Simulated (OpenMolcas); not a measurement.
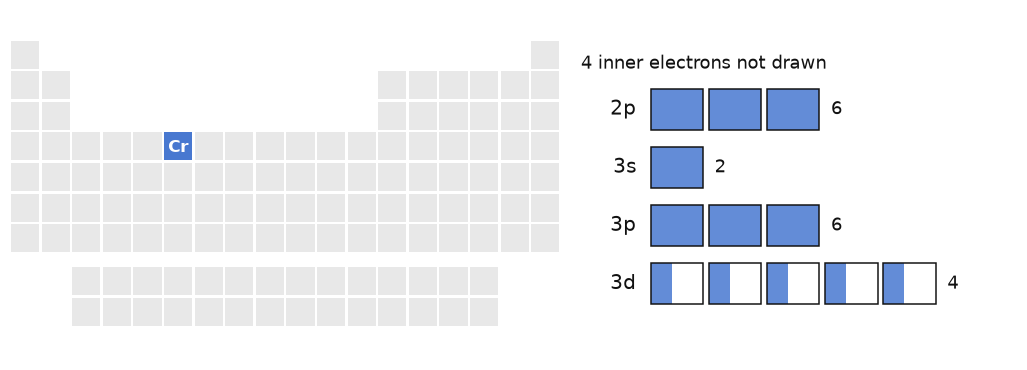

Fig. 1: Left, the place of chromium in the periodic table; right, the outer shells of the leading configuration of the lowest level: a box for each of the 2l + 1 orbitals, shaded by the share of the shell that is filled, with the electron count at the right.

# Multiconfigurational calculation for Cr²⁺ (part 1 of 2)

System: Cr²⁺, among 5 point charges of −2 e at 1.75 Å, trigonal bipyramid (D3h), axial distortion 0.91, whose field is part of the energies.
Method: state-averaged CASSCF, active space 4 electrons in the shell 3d, basis ANO-RCC-VDZP, DKH2 scalar Hamiltonian, spin-orbit coupling by RASSI with atomic mean-field integrals (OpenMolcas).

## The input
```
&GATEWAY
Coord
1

Cr 0.0 0.0 0.0
Basis=ANO-RCC-VDZP
Group=NoSym
NoMove
AngMom=0.0 0.0 0.0
AMFI
XField
5 Angstrom 0
1.750000 0.000000 0.000000 -2.000000
-0.875000 1.515544 0.000000 -2.000000
-0.875000 -1.515544 0.000000 -2.000000
0.000000 0.000000 1.592500 -2.000000
0.000000 0.000000 -1.592500 -2.000000
&SEWARD
&RASSCF
FileOrb=start.orb
Symmetry=1
Spin=5
nActEl=4 0 0
Inactive=9
Ras2=5
CIRoot=5 5 1
SDav=5
CIMx=300
Iter=120 100
PrWF=0.3
OrbListing=Nothing
MaxOrb=0
SupSym
1
10 10 11 12 13 14 23 24 25 26 27
>>> COPY $Project.JobIph JOB001
&RASSCF
FileOrb=start.orb
Symmetry=1
Spin=3
nActEl=4 0 0
Inactive=9
Ras2=5
CIRoot=45 45 1
SDav=45
CIMx=300
Iter=120 100
PrWF=0.3
OrbListing=Nothing
MaxOrb=0
SupSym
1
10 10 11 12 13 14 23 24 25 26 27
>>> COPY $Project.JobIph JOB002
&RASSCF
FileOrb=start.orb
Symmetry=1
Spin=1
nActEl=4 0 0
Inactive=9
Ras2=5
CIRoot=50 50 1
SDav=50
CIMx=300
Iter=120 100
PrWF=0.3
OrbListing=Nothing
MaxOrb=0
SupSym
1
10 10 11 12 13 14 23 24 25 26 27
>>> COPY $Project.JobIph JOB003
&RASSI
NrOfJobIphs=3 5 45 50
1 2 3 4 5
1 2 3 4 5 6 7 8 9 10 11 12 13 14 15 16 17 18 19 20 21 22 23 24 25 26 27
28 29 30 31 32 33 34 35 36 37 38 39 40 41 42 43 44 45
1 2 3 4 5 6 7 8 9 10 11 12 13 14 15 16 17 18 19 20 21 22 23 24 25 26 27
28 29 30 31 32 33 34 35 36 37 38 39 40 41 42 43 44 45 46 47 48 49 50
IphNames
JOB001
JOB002
JOB003
EJob
SpinOrbit
DIPRint=1.0
SOCoupling=1000.0
Subsets=2
Property=9
'ANGMOM' 1 'ANGMOM' 2 'ANGMOM' 3 'MLTPL  1' 1 'MLTPL  1' 2 'MLTPL  1' 3
'AMFI' 1 'AMFI' 2 'AMFI' 3
SOProperty=3
'ANGMOM' 1 'ANGMOM' 2 'ANGMOM' 3
```

The file start.orb holds starting orbitals from an earlier step. A driver script formed the levels outside the program, from RASSI's spin-orbit matrix and the active-space energies, averaged over the components of each term or state.

Hardware: 1 CPU thread, shared host.

Run as:
```bash
OMP_NUM_THREADS=1 MOLCAS_MEM=1689 MOLCAS_PROJECT=a pymolcas a.inp > a.log  # once for each step of the input, in one work folder
```

## The program's output (extracts)
```
--- SEWARD ---
Basis set label: CR.ANO-RCC...5S4P2D1F.

      Electronic valence basis set:
      ------------------
      Associated Effective Charge  24.000000 au
      Associated Actual Charge     24.000000 au
      Nuclear Model: Point charge

      Shell  nPrim  nBasis  Cartesian Spherical Contaminant
         s      21       5        X
         p      15       4        X
         d      10       2                 X
         f       6       1                 X
                  Relativistic Douglas-Kroll-Hess integrals:
                    - DKH order of Hamiltonian: 2
                    - DKH order of Properties : 0
                  Atomic mean-field integrals
--- RASSCF ---
Wave function specifications:
      -----------------------------

      Number of closed shell electrons          18
      Number of electrons in active shells       4
      Max number of holes in RAS1 space          0
      Max nr of electrons in RAS3 space          0
      Number of inactive orbitals                9
      Number of active orbitals                  5
      Number of secondary orbitals              20
      Spin quantum number                      2.0
      State symmetry                             1
Orbital specifications:
      -----------------------

      Symmetry species                           1
                                                 a
      Frozen orbitals                            0
      Inactive orbitals                          9
      Active orbitals                            5
      RAS1 orbitals                              0
      RAS2 orbitals                              5
      RAS3 orbitals                              0
      Secondary orbitals                        20
      Deleted orbitals                           0
      Number of basis functions                 34
      Number of CSFs                             5
      Number of root(s) required                 5
      Iter CI   SX   CI       RASSCF       Energy    max ROT     max BLB   max BLB  Level Ln srch  Step   QN
          iter iter root      energy       change     param      element    value   shift minimum  type update
 Nr of preliminary CI iterations:   1
      Total energies have been shifted. Add                -1000.00 au
        1   1    7    0   -55.13843177    0.00E+00   1.84E-01*   9  22 1 -2.06E-01*  0.00   0.00    SX    NO
        2   1    7    0   -55.17234439   -3.39E-02*  1.00E-01*   7  20 1  1.60E-01*  0.00   0.00    SX    NO
        3   1    7    0   -55.17734162   -5.00E-03*  7.57E-02    9  22 1 -1.29E-01*  0.00   0.00    SX    NO
        4   1    7    0   -55.18373486   -6.39E-03*  6.50E-02    7  20 1  1.08E-01*  0.00   0.00    SX    NO
        5   1    7    0   -55.18582177   -2.09E-03*  2.71E-02    9  22 1 -9.19E-02*  0.00   0.53    LS   YES
        6   1    6    0   -55.19474168   -8.92E-03* -4.53E-03    9  22 1 -8.17E-03*  0.00   1.13    QN   YES
        7   1    5    0   -55.19487463   -1.33E-04*  8.58E-05    7  20 1  8.53E-04*  0.00   0.96    QN   YES
        8   1    4    0   -55.19487503   -3.94E-07* -2.15E-05    6  16 1  9.89E-05   0.00   1.10    QN   YES
        9   1    3    0   -55.19487504   -8.24E-09  -4.48E-06    6  16 1  3.83E-06   0.00   1.07    QN   YES
      Convergence after  9 iterations
       10   1    3    0   -55.19487504   -6.89E-11  -4.48E-06    9  22 1 -5.07E-07   0.00   1.07    QN   YES
      Natural orbitals and occupation numbers for root  1
      sym 1:   1.000000   1.000000   0.000000   1.000000   1.000000
      Natural orbitals and occupation numbers for root  2
      sym 1:   1.000000  -0.000000   1.000000   1.000000   1.000000
      Natural orbitals and occupation numbers for root  3
      sym 1:   1.000000   1.000000   1.000000   0.000000   1.000000
::    RASSCF root number  1 Total energy:  -1055.26037696
::    RASSCF root number  2 Total energy:  -1055.18305487
::    RASSCF root number  3 Total energy:  -1055.18305487
::    RASSCF root number  4 Total energy:  -1055.17394426
::    RASSCF root number  5 Total energy:  -1055.17394423
--- RASSCF ---
Wave function specifications:
      -----------------------------

      Number of closed shell electrons          18
      Number of electrons in active shells       4
      Max number of holes in RAS1 space          0
      Max nr of electrons in RAS3 space          0
      Number of inactive orbitals                9
      Number of active orbitals                  5
      Number of secondary orbitals              20
      Spin quantum number                      1.0
      State symmetry                             1
Orbital specifications:
      -----------------------

      Symmetry species                           1
                                                 a
      Frozen orbitals                            0
      Inactive orbitals                          9
      Active orbitals                            5
      RAS1 orbitals                              0
      RAS2 orbitals                              5
      RAS3 orbitals                              0
      Secondary orbitals                        20
      Deleted orbitals                           0
      Number of basis functions                 34
      Number of CSFs                            45
      Number of root(s) required                45
      Iter CI   SX   CI       RASSCF       Energy    max ROT     max BLB   max BLB  Level Ln srch  Step   QN
          iter iter root      energy       change     param      element    value   shift minimum  type update
 Nr of preliminary CI iterations:   1
      Total energies have been shifted. Add                -1000.00 au
        1   1    4    0   -55.06283084    0.00E+00  -2.28E-02   12  25 1 -2.09E-02*  0.00   0.00    SX    NO
        2   1    7    0   -55.06359901   -7.68E-04* -1.37E-02    7  20 1 -2.77E-02*  0.00   0.00    SX    NO
        3   1    7    0   -55.06373992   -1.41E-04*  1.35E-02    9  22 1  2.05E-02*  0.00   0.00    SX    NO
        4   1    7    0   -55.06382334   -8.34E-05*  1.19E-02    9  22 1 -1.92E-02*  0.00   0.00    SX    NO
        5   1    7    0   -55.06390247   -7.91E-05*  5.49E-03    9  22 1  1.72E-02*  0.00   0.53    LS   YES
        6   1    5    0   -55.06421145   -3.09E-04*  1.36E-04    9  22 1  4.29E-04*  0.00   1.02    QN   YES
        7   1    4    0   -55.06421164   -1.84E-07*  2.44E-06    6  15 1  4.98E-06   0.00   1.01    QN   YES
        8   1    3    0   -55.06421164   -4.84E-11   2.72E-07    6  16 1 -1.26E-06   0.00   1.16    QN   YES
      Convergence after  8 iterations
        9   1    3    0   -55.06421164   -9.09E-13   2.72E-07    7  20 1 -8.78E-08   0.00   1.16    QN   YES
      Natural orbitals and occupation numbers for root  1
      sym 1:   1.244470   1.244469   0.005531   0.752765   0.752766
      Natural orbitals and occupation numbers for root  2
      sym 1:   1.244469   1.244470   0.005531   0.752765   0.752766
      Natural orbitals and occupation numbers for root  3
      sym 1:   0.992801   1.000000   0.014391   1.000000   0.992808
::    RASSCF root number  1 Total energy:  -1055.16993681
::    RASSCF root number  2 Total energy:  -1055.16993681
::    RASSCF root number  3 Total energy:  -1055.16911494
::    RASSCF root number  4 Total energy:  -1055.16911494
::    RASSCF root number  5 Total energy:  -1055.15573177
::    RASSCF root number  6 Total energy:  -1055.15573176
::    RASSCF root number  7 Total energy:  -1055.15572069
::    RASSCF root number  8 Total energy:  -1055.15495253
::    RASSCF root number  9 Total energy:  -1055.15495253
::    RASSCF root number 10 Total energy:  -1055.14519499
::    RASSCF root number 11 Total energy:  -1055.12392668
::    RASSCF root number 12 Total energy:  -1055.12028149
::    RASSCF root number 13 Total energy:  -1055.12028149
::    RASSCF root number 14 Total energy:  -1055.10673686
::    RASSCF root number 15 Total energy:  -1055.10673686
::    RASSCF root number 16 Total energy:  -1055.09812029
::    RASSCF root number 17 Total energy:  -1055.09812029
::    RASSCF root number 18 Total energy:  -1055.09052585
::    RASSCF root number 19 Total energy:  -1055.09052582
::    RASSCF root number 20 Total energy:  -1055.09003016
::    RASSCF root number 21 Total energy:  -1055.09003016
::    RASSCF root number 22 Total energy:  -1055.07785280
::    RASSCF root number 23 Total energy:  -1055.07785280
::    RASSCF root number 24 Total energy:  -1055.07177824
::    RASSCF root number 25 Total energy:  -1055.07177824
::    RASSCF root number 26 Total energy:  -1055.07127321
::    RASSCF root number 27 Total energy:  -1055.07127319
::    RASSCF root number 28 Total energy:  -1055.05719368
::    RASSCF root number 29 Total energy:  -1055.05719368
::    RASSCF root number 30 Total energy:  -1055.05068555
--- RASSCF ---
Wave function specifications:
      -----------------------------

      Number of closed shell electrons          18
      Number of electrons in active shells       4
      Max number of holes in RAS1 space          0
      Max nr of electrons in RAS3 space          0
      Number of inactive orbitals                9
      Number of active orbitals                  5
      Number of secondary orbitals              20
      Spin quantum number                      0.0
      State symmetry                             1
Orbital specifications:
      -----------------------

      Symmetry species                           1
                                                 a
      Frozen orbitals                            0
      Inactive orbitals                          9
      Active orbitals                            5
      RAS1 orbitals                              0
      RAS2 orbitals                              5
      RAS3 orbitals                              0
      Secondary orbitals                        20
      Deleted orbitals                           0
      Number of basis functions                 34
      Number of CSFs                            50
      Number of root(s) required                50
      Iter CI   SX   CI       RASSCF       Energy    max ROT     max BLB   max BLB  Level Ln srch  Step   QN
          iter iter root      energy       change     param      element    value   shift minimum  type update
 Nr of preliminary CI iterations:   1
      Total energies have been shifted. Add                -1000.00 au
        1   1    4    0   -54.99955925    0.00E+00  -1.05E-02   12  25 1 -9.95E-03*  0.00   0.00    SX    NO
        2   1    6    0   -54.99974223   -1.83E-04*  6.53E-03    7  20 1 -1.36E-02*  0.00   0.00    SX    NO
        3   1    6    0   -54.99977226   -3.00E-05* -6.43E-03    9  22 1  1.02E-02*  0.00   0.00    SX    NO
        4   1    6    0   -54.99979165   -1.94E-05* -5.77E-03    9  22 1 -9.65E-03*  0.00   0.00    SX    NO
        5   1    6    0   -54.99980910   -1.74E-05*  2.71E-03    9  22 1  8.73E-03*  0.00   0.52    LS   YES
        6   1    5    0   -54.99989046   -8.14E-05*  3.88E-05    9  22 1  9.64E-05   0.00   1.01    QN   YES
        7   1    3    0   -54.99989048   -1.38E-08*  1.66E-06    6  16 1 -5.61E-06   0.00   1.01    QN   YES
        8   1    3    0   -54.99989048   -3.05E-11  -2.11E-07    6  16 1 -1.14E-06   0.00   1.22    QN   YES
      Convergence after  8 iterations
        9   1    3    0   -54.99989048   -9.09E-13  -2.11E-07    6  16 1  1.10E-08   0.00   1.22    QN   YES
      Natural orbitals and occupation numbers for root  1
      sym 1:   0.999999   0.000000   1.000000   1.000000   1.000001
      Natural orbitals and occupation numbers for root  2
      sym 1:   0.999999   0.000000   1.000000   1.000000   1.000001
      Natural orbitals and occupation numbers for root  3
      sym 1:   1.246965   0.014192   1.246965   0.745939   0.745939
::    RASSCF root number  1 Total energy:  -1055.13637644
::    RASSCF root number  2 Total energy:  -1055.13637644
::    RASSCF root number  3 Total energy:  -1055.12556616
::    RASSCF root number  4 Total energy:  -1055.11974754
::    RASSCF root number  5 Total energy:  -1055.11974754
::    RASSCF root number  6 Total energy:  -1055.11864631
::    RASSCF root number  7 Total energy:  -1055.11864631
::    RASSCF root number  8 Total energy:  -1055.10937002
::    RASSCF root number  9 Total energy:  -1055.10936998
::    RASSCF root number 10 Total energy:  -1055.10328338
::    RASSCF root number 11 Total energy:  -1055.09553665
::    RASSCF root number 12 Total energy:  -1055.09553661
::    RASSCF root number 13 Total energy:  -1055.09199899
::    RASSCF root number 14 Total energy:  -1055.09199899
::    RASSCF root number 15 Total energy:  -1055.06525586
::    RASSCF root number 16 Total energy:  -1055.06525586
::    RASSCF root number 17 Total energy:  -1055.05519813
::    RASSCF root number 18 Total energy:  -1055.05519813
::    RASSCF root number 19 Total energy:  -1055.04343996
::    RASSCF root number 20 Total energy:  -1055.04343996
::    RASSCF root number 21 Total energy:  -1055.04045144
::    RASSCF root number 22 Total energy:  -1055.04045144
::    RASSCF root number 23 Total energy:  -1055.03692792
::    RASSCF root number 24 Total energy:  -1055.03692789
::    RASSCF root number 25 Total energy:  -1055.03594137
::    RASSCF root number 26 Total energy:  -1055.01234602
::    RASSCF root number 27 Total energy:  -1055.01234602
::    RASSCF root number 28 Total energy:  -1054.99785610
::    RASSCF root number 29 Total energy:  -1054.99171814
::    RASSCF root number 30 Total energy:  -1054.99171813
```

(Continued in part 2.) Outcome of the run: converged.

Cost: the OpenMolcas run behind this took 27 s (wall time) on one thread (processor not recorded).
